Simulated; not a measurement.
**Band-structure calculation of TaN**

TaN (P-6m2, 2 atoms in the cell), computed with DFT, PBE, plane waves, PAW, no spin polarisation.

The structure derives from an entry of the Crystallography Open Database. The geometry comes from this level: r2SCAN. Figures and captions count atoms from 1; the log counts them from 0 in places.

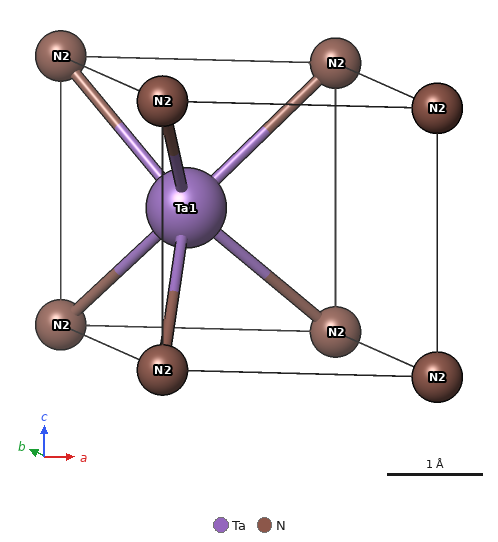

**Figure 1.** The structure (ball-and-stick view of the cell of the calculation, seen slightly off an axis; atoms are numbered from 1 in the order of the input).

### The input
```yaml
crystal:
  lattice:
    - [2.935998531, 0.0, 0.0]
    - [-1.4679992655, 2.5426493133, 0.0]
    - [0.0, 0.0, 2.8847543877]
  atoms:
    - { symbol: Ta, position: [0.3333333333, 0.6666666667, 0.5] }
    - { symbol: "N", position: [0.0, 0.0, 0.0] }
kpoints:
  mp_grid: { grid: [12, 12, 8] }
  band_path:
    path:
      - [[0.0, 0.0, 0.0], [0.5, -1.193335750078e-16, -3.087609630029e-34], [0.3333333333333, 0.3333333333333, -3.454619082235e-34], [0.0, 0.0, 0.0], [1.724683288558e-52, -3.479162283722e-51, 0.5], [0.5, -1.193335750078e-16, 0.5], [0.3333333333333, 0.3333333333333, 0.5], [1.724683288558e-52, -3.479162283722e-51, 0.5]]
      - [[0.5, -1.193335750078e-16, 0.5], [0.5, -1.193335750078e-16, -3.087609630029e-34]]
      - [[0.3333333333333, 0.3333333333333, 0.5], [0.3333333333333, 0.3333333333333, -3.454619082235e-34]]
    npoints: 10
hamiltonian:
  xc: pbe
scf:
  occupations: { method: fermi_dirac, width: 0.02 }
  n_extra_bands: 4
output:
  forces: true
  stress: true
  eigenvalues: true
  write_density: true
  write_potential: true
  elf: true
  volumetric_format: npy
```

Launch command:
```bash
dft run input.yaml --threads 1 --pin off --max-ram 2304MiB --backend cpu --events-out ev --progress --plain --runs-dir out
```

### What the program printed
```
scf.n_extra_bands = 4 over 9 filled bands (N_el = 18.0): the run solves 13 bands
Engine: dft, x86_64-unknown-linux-gnu
Pseudopotentials: kind: paw
Pseudopotential: Ta, paw, valence charge 13, recommended cutoff 420 eV (normal), Ta.paw
Pseudopotential: N, paw, valence charge 5, recommended cutoff 420 eV (normal), N.paw
Functional definition: PBE
  parameter kappa = 0.804
  parameter beta = 0.06672455060314922
  exchange = pbe_x(kappa = kappa, mu = beta*pi^2/3)
  correlation = pbe_c(beta = beta)
Crystal: 2 atoms, lattice volume = 21.535 Å³
Basis set: ecut = 420 eV, 405 PW (Γ), exchange–correlation on 40×40×40 points (8 copies of the dense FFT grid, shifted against one another)
Bands: 13, of which v1, the nominal top of the filled ones, is band 9 counted from 1 (8 counted from 0)
Symmetry: 12 space group operations
Space group: P-6m2 (ITA 187), of the structure as read, at distance tolerance 2.8e-5 Å
k-points: 95 of 1152 (time reversal used)
Non-local potential: Ta, projectors of the file, l = 0: 3, l = 1: 2, l = 2: 2, l = 3: 1
Non-local potential: N, projectors of the file, l = 0: 2, l = 1: 2, l = 2: 1
PAW form: soft (Blöchl's): semilocal exchange-correlation on the pseudo side does not see the compensation charge
PAW one-centre angular grid: Ta, 590 points (default); XC on 64 Gauss nodes
PAW one-centre angular grid: N, 110 points (default); XC on 64 Gauss nodes
Initial density: superposition of atomic densities (neutral atoms: chi_scale 0, normalization atom), corrected by the library's trained network
Initial wavefunctions: pseudopotential atomic-orbital guess
Functional: x = pbe(κ = 0.804, μ = 0.2195149727645171), c = pbe(β = 0.06672455060314922)
SCF iter   1: F=—  HF=-10318.522917 eV  |F-HF|=—  |Δ(HF+E_count)|=         —  Δρ=8.00e-3  dr2=6.03e-3  ethr=1.77e-3  ⟨swp⟩=6.1  Hψ=6403  notcnv=0
preconditioner: auto → none  [insulator: Δε(μ)=0.063 eV  Ē_g=11.047 eV  σ=0.020 eV  W_gap=0.59  n_scr=8 (ndim 8)  ℏωp=25.3 eV  f_vac=0.000  D(μ)=0.10/eV (n_scr^D=0)  ε∞_Penn≈6.2]
SCF iter   2: F=—  HF=-10318.524193 eV  |F-HF|=—  |Δ(HF+E_count)|=   1.28e-3  Δρ=3.94e-3  dr2=1.31e-3  ethr=3.35e-5  ⟨swp⟩=2.1  Hψ=2603  notcnv=0
SCF iter   3: F=—  HF=-10318.524731 eV  |F-HF|=—  |Δ(HF+E_count)|=   5.37e-4  Δρ=2.92e-4  dr2=1.06e-5  ethr=7.25e-6  ⟨swp⟩=2.4  Hψ=2113  notcnv=0
SCF iter   4: F=—  HF=-10318.524740 eV  |F-HF|=—  |Δ(HF+E_count)|=   9.43e-6  Δρ=6.81e-5  dr2=3.04e-7  ethr=5.87e-8  ⟨swp⟩=2.0  Hψ=2081  notcnv=0
iter 5 did not close the SCF: its close was put off for the readings that it lacked (scf_convergence_deferred on its scf_iter line)
SCF iter   5: F=-10318.524741 eV  HF=-10318.524741 eV  |F-HF|=2.81e-8  |Δ(HF+E_count)|=   3.57e-7  Δρ=1.74e-5  dr2=1.85e-8  ethr=1.69e-9  ⟨swp⟩=2.0  Hψ=1614  notcnv=0
SCF iter   6: F=-10318.524741 eV  HF=-10318.524741 eV  |F-HF|=3.33e-10  |Δ(HF+E_count)|=   3.11e-8  Δρ=2.47e-6  dr2=5.45e-10  ethr=1.03e-10  ⟨swp⟩=5.7  Hψ=6696  notcnv=0
SCF 1 converged in 6 iterations: F = -10318.524741 eV  dr2 = 5.45e-10
  greatest PAW one-centre occupation: 0.999 electrons in one spin orbital (limit 2), on the Ta atom at site 0 (counted from 0), in its partial waves of l = 0
```

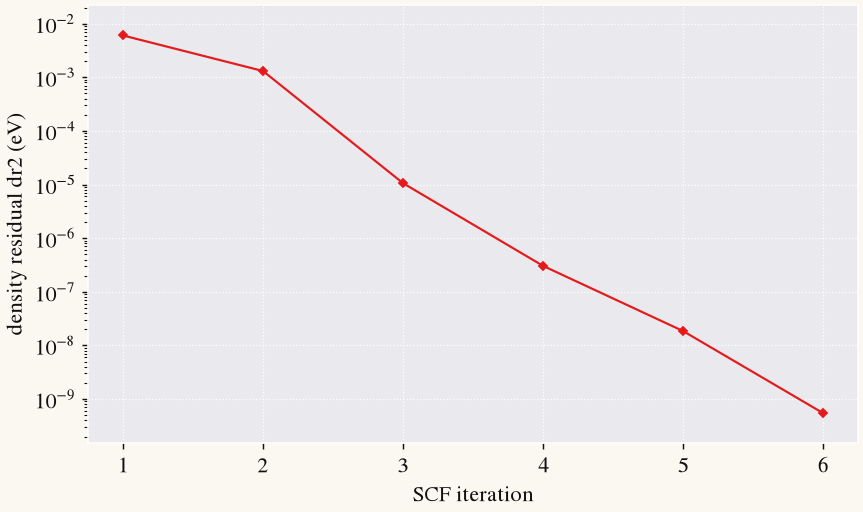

**Figure 2.** Convergence of the self-consistent field: density residual dr2 against the SCF iteration. The residual falls at every step.

```
NSCF: frozen V_eff on 93 k-points
SCF converged after 6 iterations
Free energy (F): -10318.524741 eV
Harris-Foulkes:  -10318.524741 eV  (|F-HF|=3.33e-10)
Internal energy: -10318.524603 eV  (E = F + TS)
E sigma→0 (E₀):  -10318.524672 eV
Entropy (-TS):   -0.000138 eV (-0.069 meV/atom)
Fermi energy:    20.346083 eV
--- Per-component energies (eV) ---
  E_band       = -51.715996
  E_kinetic    = 499.881025
  E_local      = -602.513122  (includes V_loc(G=0)·N_el)
  E_nonlocal   = 59.789095
  E_hartree    = 203.259979
  E_xc         = -280.146403
  E_vxc        = -282.631406  (∫ρ·V_xc dr)
  E_paw        = -8524.294260  (= ΣΔE_a)
  E_vpaw       = -132.761491  (= ΣTr[D̂ρ^β])
  E_aug_tail   = 0.000200  (compensation charges beyond the density's cutoff)
  E_ewald      = -1674.501117
  E_smearing   = -0.000138  (= −TS)
  E_closure    = 0.000000  (closes the sum)
  Σ components = -10318.524741   (vs F -10318.524741, Δ=0.00e0)
--- Forces (eV/Å), atoms counted from 1 ---
  atom   1  Ta    -0.00000000     0.00000000     0.00000000
  atom   2  N      0.00000000     0.00000000     0.00000000
  max |Σ_I F_I| component: 7.77e-16 eV/Å
--- Stress (GPa, compression-positive) ---
        4.754905      -0.000000       0.000000
       -0.000000       4.754905       0.000000
        0.000000       0.000000       5.260535
  P = ⅓ Tr σ = 4.9234 GPa (49.234 kbar)
--- Band table (eV; the first three rows and the last of 95) ---
  k-point 0: bands = ["-48.1828", "-14.5313", "-14.2670", "-14.2670", "2.4946", "15.6956", "15.6956", "16.0516", "17.3130", "22.4739", "23.8325", "23.8325", "24.2798"]
  k-point 1: bands = ["-48.1754", "-14.6757", "-14.2553", "-14.2553", "2.8097", "15.0095", "15.8209", "15.8209", "18.1897", "22.4404", "22.4404", "23.0170", "25.0998"]
  k-point 2: bands = ["-48.1576", "-15.0103", "-14.2271", "-14.2271", "3.6291", "13.2500", "16.1274", "16.1274", "19.9027", "21.0685", "21.0685", "24.2716", "24.9170"]
  k-point 94: bands = ["-48.0481", "-15.1542", "-14.8869", "-14.8182", "4.5174", "12.0418", "13.7004", "16.3506", "19.8855", "24.7328", "25.3115", "26.9744", "27.8215"]
```

### File rho_z.tsv
```
# z_ang	rho[e/angstrom^3]
# format = dft-planar-average/11
# lattice	2.935998531	0.000000000	0.000000000
# lattice	-1.467999265	2.542649313	0.000000000
# lattice	0.000000000	0.000000000	2.884754388
# sites	2
# site	73	0.000000000	1.695099542	1.442377194
# site	7	0.000000000	-0.000000000	0.000000000
0.000000	7.755473e-1
0.144238	7.518810e-1
0.288475	6.823035e-1
0.432713	5.912242e-1
0.576951	5.444771e-1
0.721189	6.005043e-1
0.865426	7.603716e-1
1.009664	9.712085e-1
1.153902	1.155654e0
1.298139	1.264365e0
1.442377	1.297205e0
1.586615	1.264365e0
1.730853	1.155654e0
1.875090	9.712085e-1
2.019328	7.603716e-1
2.163566	6.005043e-1
2.307804	5.444771e-1
2.452041	5.912242e-1
2.596279	6.823035e-1
2.740517	7.518810e-1
```

### File v_z.tsv
```
# z_ang	v_es[eV]	v_tot[eV]
# format = dft-planar-average/11
# xc	pbe
# density_cutoff_ev	1680
# datasets	Ta=:simpson_from_first_knot:soft	N=:simpson_from_first_knot:soft
# lattice	2.935998531	0.000000000	0.000000000
# lattice	-1.467999265	2.542649313	0.000000000
# lattice	0.000000000	0.000000000	2.884754388
# sites	2
# site	73	0.000000000	1.695099542	1.442377194
# site	7	0.000000000	-0.000000000	0.000000000
0.000000	1.061044e1	-2.143953e0
0.144238	1.101302e1	-1.685619e0
0.288475	1.201220e1	-4.969024e-1
0.432713	1.286433e1	5.613102e-1
0.576951	1.276089e1	4.780753e-1
0.721189	1.121992e1	-1.392886e0
0.865426	8.326046e0	-4.999780e0
1.009664	4.936351e0	-9.272197e0
1.153902	1.794721e0	-1.319637e1
1.298139	-4.402096e-1	-1.594568e1
1.442377	-1.244647e0	-1.692954e1
1.586615	-4.402096e-1	-1.594568e1
1.730853	1.794721e0	-1.319637e1
1.875090	4.936351e0	-9.272197e0
2.019328	8.326046e0	-4.999780e0
2.163566	1.121992e1	-1.392886e0
2.307804	1.276089e1	4.780753e-1
2.452041	1.286433e1	5.613102e-1
2.596279	1.201220e1	-4.969024e-1
2.740517	1.101302e1	-1.685619e0
```

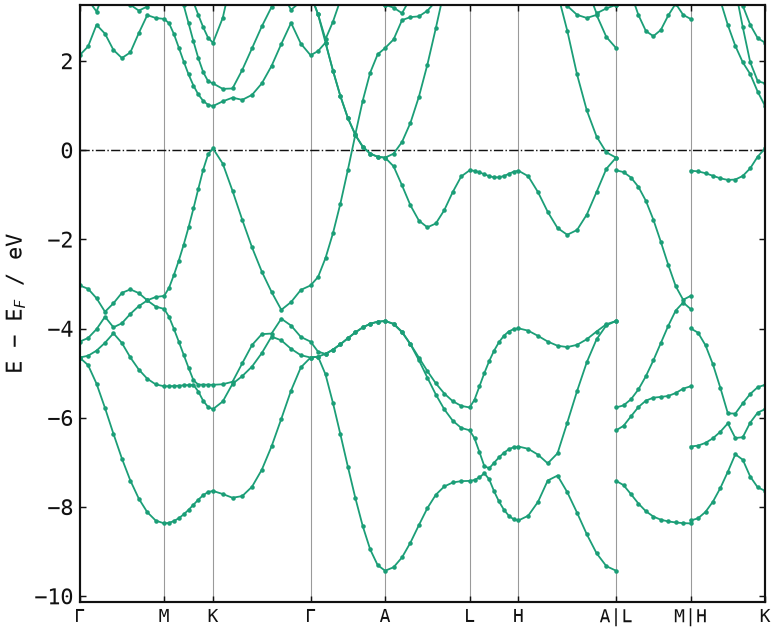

**Figure 3.** Band structure along Γ–M–K–Γ–A–L–H–A|L–M|H–K, with energies from the Fermi level. Bands cross the Fermi level: a metal at this level of theory.

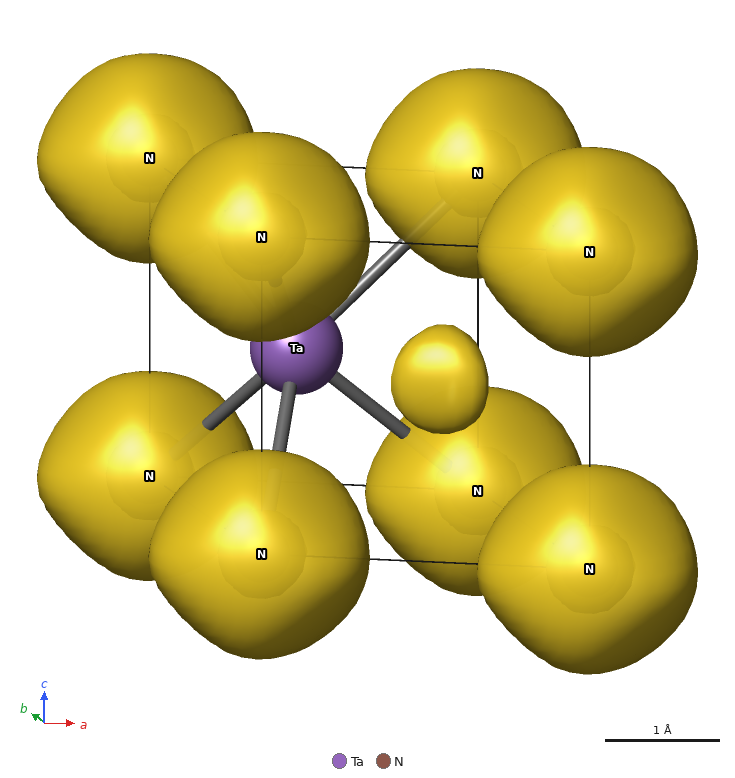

**Figure 4.** Isosurface of the electron localisation function at 0.6 (yellow), seen slightly off an axis. Only the valence region is drawn (cores and ρ < 0.01 e/Å³ removed). Sticks mark near contacts. The outline is the cell set on symmetry axes. Values along the shortest contacts: Ta–N (2.23 Å): the ELF is about 0.20 at the midpoint. Ta–Ta (2.88 Å): the ELF is about 0.25 at the midpoint. Core electrons are frozen (PAW), so the fields are smoothed inside the atomic spheres.

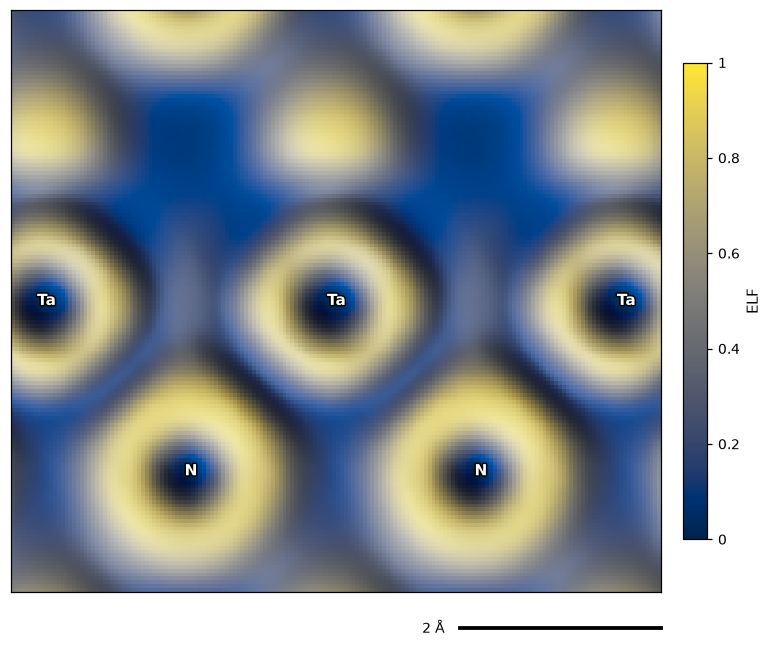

**Figure 5.** ELF on the (110) plane of the conventional cell. Atoms in the plane: Ta and N. Ta–N (2.23 Å): the ELF is about 0.20 at the midpoint. Ta–Ta (2.88 Å): the ELF is about 0.25 at the midpoint. The strong features right at Ta lie inside the PAW spheres (semicore, d or f shells) and say nothing about bonding.

### Summary

```csv
quantity,value
outcome,converged
space group (tolerance 0.01 Å),P-6m2 (187)
electrons treated,18
free energy,−10318.5247 eV
Fermi energy,20.346 eV
band gap,none (metallic)
pressure,4.92 GPa
largest force (length of the vector),under 0.001 eV/Å
hardware,"1 thread of AMD EPYC 7571, 128 GiB of memory available, shared host"
wall time,22 s (CPU time 14 s; the host was busy)
peak memory,0.35 GiB
```

Spin–orbit coupling is left out, which matters for Ta.
